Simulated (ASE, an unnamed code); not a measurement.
**What do other settings change for LuN/NbN superlattice along [001] (32 atoms)?**

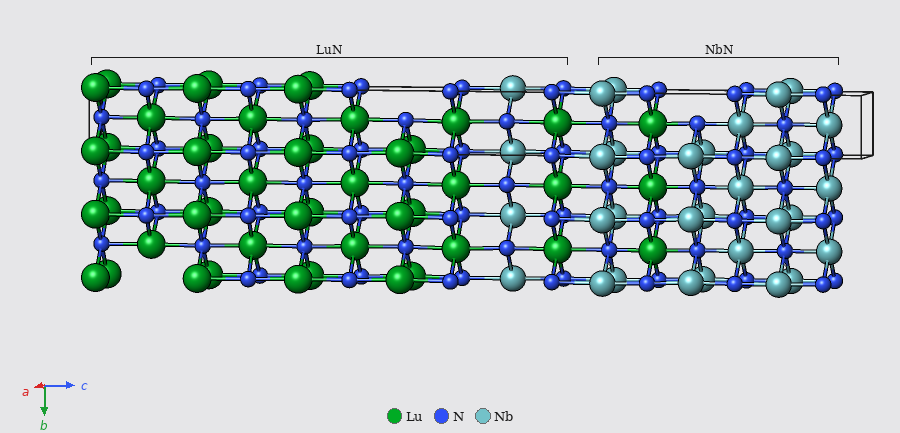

The cell (lutetium green, nitrogen blue, niobium teal). 1×3×1 cells are drawn. Some periodic images of atoms are drawn too.

The cell holds 32 atoms: 10 Lu, 16 N and 6 Nb. Its edges and angles: a = 3.104 Å, b = 3.104 Å, c = 38.428 Å, α = 90.0°, β = 90.0°, γ = 90.0°. It derives from LuN and NbN. Rock-salt lattice with in-plane constant 4.39 Å; 5 periods of LuN and 3 of NbN along [001], 1 x 1 in-plane cells; the two parts stretched along z by 1.1507 and 1.0; no plane holds both Lu and Nb; not relaxed, displaced by a Gaussian of 0.02 Å. Regions: LuN, 20 atoms (9 Lu, 10 N and 1 Nb); NbN, 12 atoms (5 Nb, 6 N and 1 Lu).

Geometry: as built.

Reference run: Kohn-Sham DFT, PBE, PAW (set soft_2), plane waves (unnamed code), cutoff 420 eV, k-mesh 5×5×1, gaussian smearing of 0.05 eV.

- r.m.s. force component: 0.3887 eV/Å
- pressure: 21.98 GPa
- spacing of highest filled and lowest empty level: 0.0358 eV
- SCF cycles: 17
- time: 79 s on 8 threads of Arm Neoverse V1, shared host

Q: Estimate how much each variant changes the results, and its time and memory.
- support functions low
- support functions medium
- support functions high
- support functions medium, radius 3.47 Å

Each row is set against the plane-wave reference (Kohn-Sham DFT, PBE, PAW (set soft_2), plane waves; r.m.s. force component 0.389 eV/Å). Energies are set beside the reference only for runs with its functional, potentials and electron count. Times are for 8 threads of Arm Neoverse V1, shared host. The reference's time includes the DOS, ELF, the stress and grids, which some other runs skip.

```
                                    run  Δ force, r.m.s. (meV/Å)  share of r.m.s. force (%)  Δ energy (meV/atom)  cycles     time  host memory (GiB)
                              reference                        -                          -                    -      17     79 s                3.7
                  support functions low                     1.32                      0.340                -3.62      33  3.6 min                2.2
               support functions medium                     1.29                      0.331                -3.62      35  3.7 min                2.1
                 support functions high                    0.715                      0.184                -3.70      55   14 min                4.8
support functions medium, radius 3.47 Å                     1.44                      0.371                -3.62      36  3.7 min                2.1
```

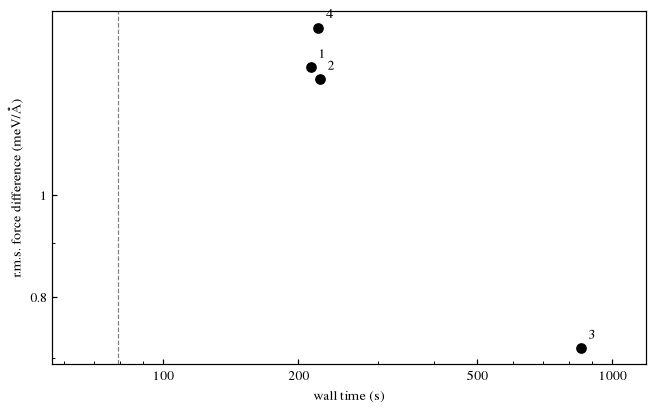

Force difference from the reference against wall time; the dashed line marks the reference's time. Points: 1 support functions low; 2 support functions medium; 3 support functions high; 4 support functions medium, radius 3.47 Å.

Among numerical settings the force difference runs from 0.71 meV/Å (support functions high) to 1.4 meV/Å (support functions medium, radius 3.47 Å). At 32 atoms the fastest of the runs at a preset level, support functions low, takes roughly 2.7 times the time of plane waves (whose run also made extra analyses, so the like-for-like ratio is larger), in 33 SCF cycles against 17. Differences between support functions and plane waves include what basis error the plane-wave run still has. The cell is under 6 Å thick along two periodic directions, so every atom has periodic images of itself close by, which move with it and show among its neighbours and in g(r). The main run has no spin polarisation, so moments on Nb can't form in it, and no Hubbard term.

[Logs are printed without paths, hosts, clocks, repeated set-up lines and the standing remarks that a program may print on its own settings, such as how far it seeks lower states.]

[Hosts, paths, dates, database ids (printed as entryN), source tags and the programs' standing remarks are cut or masked in the printed files.]
